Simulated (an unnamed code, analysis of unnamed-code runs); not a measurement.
# ScOF (P2_1/c): the host for defect calculations, part 3 of 3

Before any defect goes in: ScOF (P2_1/c) at rest, and how it screens a charge.

unnamed code; plane-wave PAW DFT, PBEsol; relaxation of the host's cell and atoms (the session's first sound run).

So far. Step 3 (Dielectric tensors of the host): The principal values of the electronic dielectric tensor are 3.32, 3.97 and 4.06. The principal values of the static dielectric tensor are 9.12, 14.46 and 15.47.

### 5. Defect free supercell relaxed from displaced atoms

This step: plane-wave PAW DFT, PBEsol; relaxation of the defect-free supercell from random displacements, a test of the host's stability (unnamed code).

Input file pristine.rattled/input.yaml:

```yaml
crystal:
  lattice:
    - [-6.0530123986, 5.1244897808, 5.1408746418]
    - [4.2545133886, -5.1244897808, 5.1297128978]
    - [6.0530123986, 5.1244897808, -5.1408746418]
  atoms:
    - { symbol: Sc, position: [0.3800276225, 0.4898816905, 0.581874652] }
    - { symbol: Sc, position: [0.3800276225, 0.9898816905, 0.081874652] }
    - { symbol: Sc, position: [0.8800276225, 0.4898816905, 0.081874652] }
    - { symbol: Sc, position: [0.8800276225, 0.9898816905, 0.581874652] }
    - { symbol: Sc, position: [0.0919929615, 0.2601183095, 0.140145932] }
    - { symbol: Sc, position: [0.0919929615, 0.7601183095, 0.640145932] }
    - { symbol: Sc, position: [0.5919929615, 0.2601183095, 0.640145932] }
    - { symbol: Sc, position: [0.5919929615, 0.7601183095, 0.140145932] }
    - { symbol: Sc, position: [0.1199723775, 0.0101183095, 0.418125348] }
    - { symbol: Sc, position: [0.1199723775, 0.5101183095, 0.918125348] }
    - { symbol: Sc, position: [0.6199723775, 0.0101183095, 0.918125348] }
    - { symbol: Sc, position: [0.6199723775, 0.5101183095, 0.418125348] }
    - { symbol: Sc, position: [0.4080070385, 0.2398816905, 0.859854068] }
    - { symbol: Sc, position: [0.4080070385, 0.7398816905, 0.359854068] }
    - { symbol: Sc, position: [0.9080070385, 0.2398816905, 0.359854068] }
    - { symbol: Sc, position: [0.9080070385, 0.7398816905, 0.859854068] }
    - { symbol: O, position: [0.3790750909, 0.2778222115, 0.6449537593] }
    - { symbol: O, position: [0.3790750909, 0.7778222115, 0.1449537593] }
    - { symbol: O, position: [0.8790750909, 0.2778222115, 0.1449537593] }
    - { symbol: O, position: [0.8790750909, 0.7778222115, 0.6449537593] }
    - { symbol: O, position: [0.3671315478, 0.4721777885, 0.3512528794] }
    - { symbol: O, position: [0.3671315478, 0.9721777885, 0.8512528794] }
    - { symbol: O, position: [0.8671315478, 0.4721777885, 0.8512528794] }
    - { symbol: O, position: [0.8671315478, 0.9721777885, 0.3512528794] }
    - { symbol: O, position: [0.1209249091, 0.2221777885, 0.3550462407] }
    - { symbol: O, position: [0.1209249091, 0.7221777885, 0.8550462407] }
    - { symbol: O, position: [0.6209249091, 0.2221777885, 0.8550462407] }
    - { symbol: O, position: [0.6209249091, 0.7221777885, 0.3550462407] }
    - { symbol: O, position: [0.1328684522, 0.0278222115, 0.6487471206] }
    - { symbol: O, position: [0.1328684522, 0.5278222115, 0.1487471206] }
    - { symbol: O, position: [0.6328684522, 0.0278222115, 0.1487471206] }
    - { symbol: O, position: [0.6328684522, 0.5278222115, 0.6487471206] }
    - { symbol: F, position: [0.4931610473, 0.3008966403, 0.1349977646] }
    - { symbol: F, position: [0.4931610473, 0.8008966403, 0.6349977646] }
    - { symbol: F, position: [0.9931610473, 0.3008966403, 0.6349977646] }
    - { symbol: F, position: [0.9931610473, 0.8008966403, 0.1349977646] }
    - { symbol: F, position: [0.3341011243, 0.4491033597, 0.942264407] }
    - { symbol: F, position: [0.3341011243, 0.9491033597, 0.442264407] }
    - { symbol: F, position: [0.8341011243, 0.4491033597, 0.442264407] }
    - { symbol: F, position: [0.8341011243, 0.9491033597, 0.942264407] }
    - { symbol: F, position: [0.0068389527, 0.1991033597, 0.8650022354] }
    - { symbol: F, position: [0.0068389527, 0.6991033597, 0.3650022354] }
    - { symbol: F, position: [0.5068389527, 0.1991033597, 0.3650022354] }
    - { symbol: F, position: [0.5068389527, 0.6991033597, 0.8650022354] }
    - { symbol: F, position: [0.1658988757, 0.0508966403, 0.057735593] }
    - { symbol: F, position: [0.1658988757, 0.5508966403, 0.557735593] }
    - { symbol: F, position: [0.6658988757, 0.0508966403, 0.557735593] }
    - { symbol: F, position: [0.6658988757, 0.5508966403, 0.057735593] }
basis:
  ecutwfc: 420
  xc_grid: 2
hamiltonian:
  xc: pbesol
kpoints:
  mp_grid: { grid: [1, 1, 1] }
scf:
  occupations: { method: fermi_dirac, width: 0.01 }
  max_iter: 80
output:
  forces: true
relax:
  f_tol: 0.01
  max_steps: 120
  random_displacement: { amplitude: 0.08, seed: 440 }
checkpoint:
  write: "../pristine.rattled.run"
  compress: false
  write_wavefunctions: false
  write_every: 100000
```

Launch:

```sh
dft run input.yaml --threads 4 --pin off --max-ram 7536MiB --backend cpu --events-out ev --progress --plain --runs-dir out
```

Numbers of over 12 decimals in the logs are rounded to 6 here.

Output:

```text
[...]
Crystal: 48 atoms, lattice volume = 542.398 Å³
Basis set: ecut = 420 eV, 10587 PW (Γ), exchange–correlation on 128×120×128 points (8 copies of the dense FFT grid, shifted against one another)
Bands: 240, of which v1, the nominal top of the filled ones, is band 192 counted from 1 (191 counted from 0)
Symmetry: 1 space group operations
k-points: 1
[...]
SCF iter   1: F=—  HF=-55658.376346 eV  |F-HF|=—  |Δ(HF+E_count)|=         —  Δρ=1.66e-2  dr2=1.12e0  ethr=1.77e-3  ⟨swp⟩=4.0  Hψ=866  notcnv=0  defer=25
[...]
SCF iter   8: F=-55658.095184 eV  HF=-55658.095184 eV  |F-HF|=3.22e-7  |Δ(HF+E_count)|=   2.22e-6  Δρ=1.17e-5  dr2=8.64e-7  ethr=6.51e-10  ⟨swp⟩=4.0  Hψ=698  notcnv=0
SCF 1 converged in 8 iterations: F = -55658.095184 eV  dr2 = 8.64e-7
[...]
relax step   1: F+E_penalty+E_count = -55658.09518446 eV  Δ(F+E_penalty+E_count) = +0.000e0 eV  max|allowed force component| = 1.938e0 eV/Å  Δτ_max = 0.0000 Å  (8 SCF iters, dr2 threshold 2.50e-6 eV, accepted)
[...]
relax step   2: F+E_penalty+E_count = -55659.66562655 eV  Δ(F+E_penalty+E_count) = -1.570e0 eV  max|allowed force component| = 8.903e-1 eV/Å  Δτ_max = 0.1026 Å  (7 SCF iters, dr2 threshold 1.00e-4 eV, accepted)
relax step   3: F+E_penalty+E_count = -55659.99716300 eV  Δ(F+E_penalty+E_count) = -3.315e-1 eV  max|allowed force component| = 1.281e-1 eV/Å  Δτ_max = 0.2000 Å  (7 SCF iters, dr2 threshold 4.95e-5 eV, accepted)
relax step   4: F+E_penalty+E_count = -55660.09167632 eV  Δ(F+E_penalty+E_count) = -9.451e-2 eV  max|allowed force component| = 1.100e-2 eV/Å  Δτ_max = 0.1354 Å  (7 SCF iters, dr2 threshold 1.03e-6 eV, accepted)
SCF iter   1: F=—  HF=-55660.097512 eV  |F-HF|=—  |Δ(HF+E_count)|=         —  Δρ=2.08e-3  dr2=9.15e-3  ethr=2.44e-5  ⟨swp⟩=3.0  Hψ=423  notcnv=0  defer=39
[...]
SCF iter   7: F=-55660.093557 eV  HF=-55660.093557 eV  |F-HF|=7.93e-10  |Δ(HF+E_count)|=  1.82e-10  Δρ=1.40e-6  dr2=6.81e-9  ethr=2.60e-11  ⟨swp⟩=3.0  Hψ=562  notcnv=0
SCF 5 converged in 7 iterations: F = -55660.093557 eV  dr2 = 6.81e-9
relax step   5: F+E_penalty+E_count = -55660.09355682 eV  Δ(F+E_penalty+E_count) = -1.880e-3 eV  max|allowed force component| = 2.305e-3 eV/Å  Δτ_max = 0.0175 Å  (7 SCF iters, accepted)
SCF converged after 7 iterations
Free energy (F): -55660.093557 eV
[...]
Internal energy: -55660.093557 eV  (E = F + TS)
E sigma→0 (E₀):  -55660.093557 eV
Fermi energy:    9.764867 eV
[...]
--- Forces (eV/Å), atoms counted from 1 ---
  atom   1  Sc     0.00034128    -0.00056543     0.00068994
  atom   2  Sc     0.00028884    -0.00007591     0.00073489
  atom   3  Sc     0.00029538    -0.00030402     0.00072414
  atom   4  Sc     0.00023091    -0.00032730     0.00089107
  atom   5  Sc     0.00000644    -0.00019502    -0.00079475
  atom   6  Sc    -0.00037765    -0.00043365    -0.00087813
  atom   7  Sc    -0.00033758    -0.00025256    -0.00083076
  atom   8  Sc    -0.00005199    -0.00048161    -0.00085919
  atom   9  Sc    -0.00023308     0.00033144    -0.00068927
  atom  10  Sc    -0.00035369     0.00036402    -0.00074276
  atom  11  Sc    -0.00031046     0.00038525    -0.00079245
  atom  12  Sc    -0.00028616     0.00042991    -0.00070741
  atom  13  Sc     0.00028553     0.00034539     0.00074023
  atom  14  Sc     0.00024897     0.00026668     0.00095702
  atom  15  Sc     0.00036663     0.00052688     0.00086290
  atom  16  Sc     0.00019802     0.00026583     0.00072642
  atom  17  O      0.00093437     0.00021812     0.00048791
  atom  18  O      0.00095015     0.00018151     0.00049552
  atom  19  O      0.00096444     0.00021944     0.00043721
  atom  20  O      0.00094888     0.00025282     0.00073638
  atom  21  O     -0.00086036     0.00024115    -0.00037771
  atom  22  O     -0.00089601     0.00011202    -0.00046625
  atom  23  O     -0.00100458     0.00020948    -0.00046779
  atom  24  O     -0.00097787     0.00023966    -0.00044078
  atom  25  O     -0.00085823    -0.00018781    -0.00061259
  atom  26  O     -0.00085178    -0.00046910    -0.00028568
  atom  27  O     -0.00093550    -0.00037291    -0.00066733
  atom  28  O     -0.00083857    -0.00021334    -0.00043047
  atom  29  O      0.00088551    -0.00026102     0.00034088
  atom  30  O      0.00074529    -0.00019971     0.00039496
  atom  31  O      0.00090205    -0.00030036     0.00053746
  atom  32  O      0.00089768    -0.00023811     0.00027605
  atom  33  F     -0.00046139     0.00096611     0.00215647
  atom  34  F     -0.00048328     0.00096148     0.00194258
  atom  35  F     -0.00049478     0.00101809     0.00199258
  atom  36  F     -0.00046599     0.00100323     0.00202029
  atom  37  F      0.00036417     0.00106778    -0.00215927
  atom  38  F      0.00044498     0.00096439    -0.00209629
  atom  39  F      0.00038404     0.00106228    -0.00195274
  atom  40  F      0.00036397     0.00079364    -0.00199592
  atom  41  F      0.00045992    -0.00093662    -0.00215699
  atom  42  F      0.00050677    -0.00103672    -0.00224928
  atom  43  F      0.00064156    -0.00096527    -0.00211942
  atom  44  F      0.00040395    -0.00102397    -0.00209573
  atom  45  F     -0.00059918    -0.00095296     0.00225327
  atom  46  F     -0.00042802    -0.00099155     0.00210501
  atom  47  F     -0.00046401    -0.00063526     0.00206452
  atom  48  F     -0.00049624    -0.00101467     0.00230487
  max |Σ_I F_I| component: 8.27e-6 eV/Å
--- Relaxed structure (5 steps of the walk, 5 accepted, 0 SCFs on fresh bases) ---
  F+E_penalty+E_count = -55660.09355682 eV   max|allowed force component| = 2.305e-3 eV/Å
  atoms:
    - { symbol: Sc, position: [0.379725, 0.490840, 0.581647] }
    - { symbol: Sc, position: [0.379721, 0.990837, 0.081643] }
    - { symbol: Sc, position: [0.879724, 0.490842, 0.081647] }
    - { symbol: Sc, position: [0.879719, 0.990837, 0.581645] }
    - { symbol: Sc, position: [0.091690, 0.260850, 0.139688] }
    - { symbol: Sc, position: [0.091692, 0.760853, 0.639691] }
    - { symbol: Sc, position: [0.591692, 0.260854, 0.639689] }
    - { symbol: Sc, position: [0.591692, 0.760850, 0.139689] }
    - { symbol: Sc, position: [0.119841, 0.010852, 0.417841] }
    - { symbol: Sc, position: [0.119841, 0.510852, 0.917840] }
    - { symbol: Sc, position: [0.619843, 0.010853, 0.917841] }
    - { symbol: Sc, position: [0.619838, 0.510849, 0.417837] }
    - { symbol: Sc, position: [0.407874, 0.240840, 0.859796] }
    - { symbol: Sc, position: [0.407871, 0.740838, 0.359795] }
    - { symbol: Sc, position: [0.907870, 0.240838, 0.359794] }
    - { symbol: Sc, position: [0.907874, 0.740840, 0.859797] }
    - { symbol: O, position: [0.379110, 0.279158, 0.645046] }
    - { symbol: O, position: [0.379109, 0.779156, 0.145044] }
    - { symbol: O, position: [0.879109, 0.279158, 0.145045] }
    - { symbol: O, position: [0.879107, 0.779155, 0.645044] }
    - { symbol: O, position: [0.366770, 0.472532, 0.350757] }
    - { symbol: O, position: [0.366774, 0.972533, 0.850757] }
    - { symbol: O, position: [0.866773, 0.472537, 0.850760] }
    - { symbol: O, position: [0.866772, 0.972533, 0.350759] }
    - { symbol: O, position: [0.120455, 0.222534, 0.354441] }
    - { symbol: O, position: [0.120456, 0.722533, 0.854441] }
    - { symbol: O, position: [0.620459, 0.222537, 0.854442] }
    - { symbol: O, position: [0.620453, 0.722531, 0.354439] }
    - { symbol: O, position: [0.132792, 0.029160, 0.648730] }
    - { symbol: O, position: [0.132791, 0.529159, 0.148728] }
    - { symbol: O, position: [0.632791, 0.029156, 0.148727] }
    - { symbol: O, position: [0.632792, 0.529158, 0.648727] }
    - { symbol: F, position: [0.488731, 0.300255, 0.133378] }
    - { symbol: F, position: [0.488756, 0.800269, 0.633387] }
    - { symbol: F, position: [0.988744, 0.300265, 0.633382] }
    - { symbol: F, position: [0.988740, 0.800262, 0.133384] }
    - { symbol: F, position: [0.334003, 0.451430, 0.939284] }
    - { symbol: F, position: [0.334006, 0.951430, 0.439289] }
    - { symbol: F, position: [0.834001, 0.451427, 0.439283] }
    - { symbol: F, position: [0.834008, 0.951428, 0.939299] }
    - { symbol: F, position: [0.010814, 0.201427, 0.866100] }
    - { symbol: F, position: [0.010831, 0.701434, 0.366108] }
    - { symbol: F, position: [0.510819, 0.201428, 0.366099] }
    - { symbol: F, position: [0.510824, 0.701429, 0.866104] }
    - { symbol: F, position: [0.165553, 0.050257, 0.060200] }
    - { symbol: F, position: [0.165560, 0.550264, 0.560198] }
    - { symbol: F, position: [0.665552, 0.050264, 0.560182] }
    - { symbol: F, position: [0.665556, 0.550256, 0.060207] }
```

Wall time 16 s (4 threads of Arm Neoverse V1, shared host); peak memory 0.74 GiB.

Step by step:

| step | energy less that of the first step (eV) | largest force component (eV/Å) |
| --- | --- | --- |
| 1 | 0.0000 | 1.9384 |
| 2 | -1.5704 | 0.8903 |
| 3 | -1.9020 | 0.1281 |
| 4 | -1.9965 | 0.0110 |
| 5 | -1.9984 | 0.0023 |

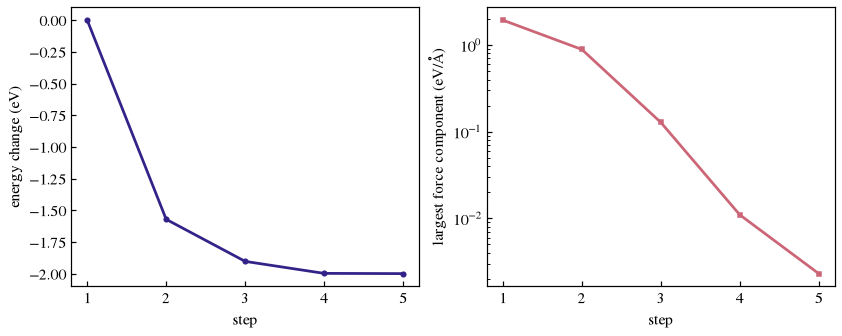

Energy and largest force along the relaxation.

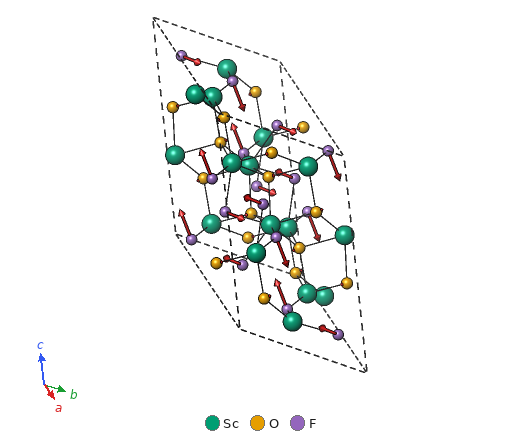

Displacements in the relaxation from the typed sites, exaggerated, the mean shift taken out; the longest in the cell stands for 0.03 Å.

The atoms that moved most (Å, from the sites as typed, ahead of the random displacement, the mean shift of all atoms taken out):

| atom | dx | dy | dz | length |
| --- | --- | --- | --- | --- |
| F48 | 0.011 | 0.021 | -0.022 | 0.032 |
| F33 | 0.011 | -0.021 | -0.022 | 0.032 |
| F42 | -0.011 | 0.021 | 0.022 | 0.032 |
| F45 | 0.011 | 0.021 | -0.022 | 0.032 |
| F37 | -0.011 | -0.021 | 0.022 | 0.032 |
| F44 | -0.011 | 0.021 | 0.022 | 0.032 |
| F36 | 0.011 | -0.021 | -0.022 | 0.032 |
| F39 | -0.011 | -0.021 | 0.022 | 0.032 |

The relaxation ends 42 meV an atom lower than the displaced start, with a largest force component of 0.0023 eV/Å.

### 6. Results

| Property | Result |
| --- | --- |
| primitive cell vectors, lengths | 5.154, 5.124, 5.213 Å |
| electronic dielectric constant | principal values (3.32, 3.97, 4.06) |
| static dielectric constant | principal values (9.12, 14.46, 15.47) |
| gap on the k-mesh of the response run (PBEsol) | 4.60 eV |
| symmetric supercell less the displaced and relaxed one | 0.005 eV |

In words: Step 5: The energy fell by 1.998 eV from the randomly displaced start; against the sites as typed, F48 ends farthest off, by 0.03 Å, once the mean shift is taken out. The displaced cell ends within 0.01 eV of the symmetric one, so no lower structure shows in this supercell. The k-mesh can miss the band edges, so this gap is an upper bound at this level. All at zero temperature.

[Logs are printed without paths, hosts, clocks, repeated set-up lines and the standing remarks that a program may print on its own settings, such as how far it seeks lower states.]

[Hosts, paths, dates, database ids (printed as entryN), source tags and the programs' standing remarks are cut or masked in the printed files.]

[Runs of the host that timed out are not shown.]

[For some hosts the program warned that the k-mesh of the response run may be too coarse for force constants and the static dielectric constant; such warnings are not always shown.]
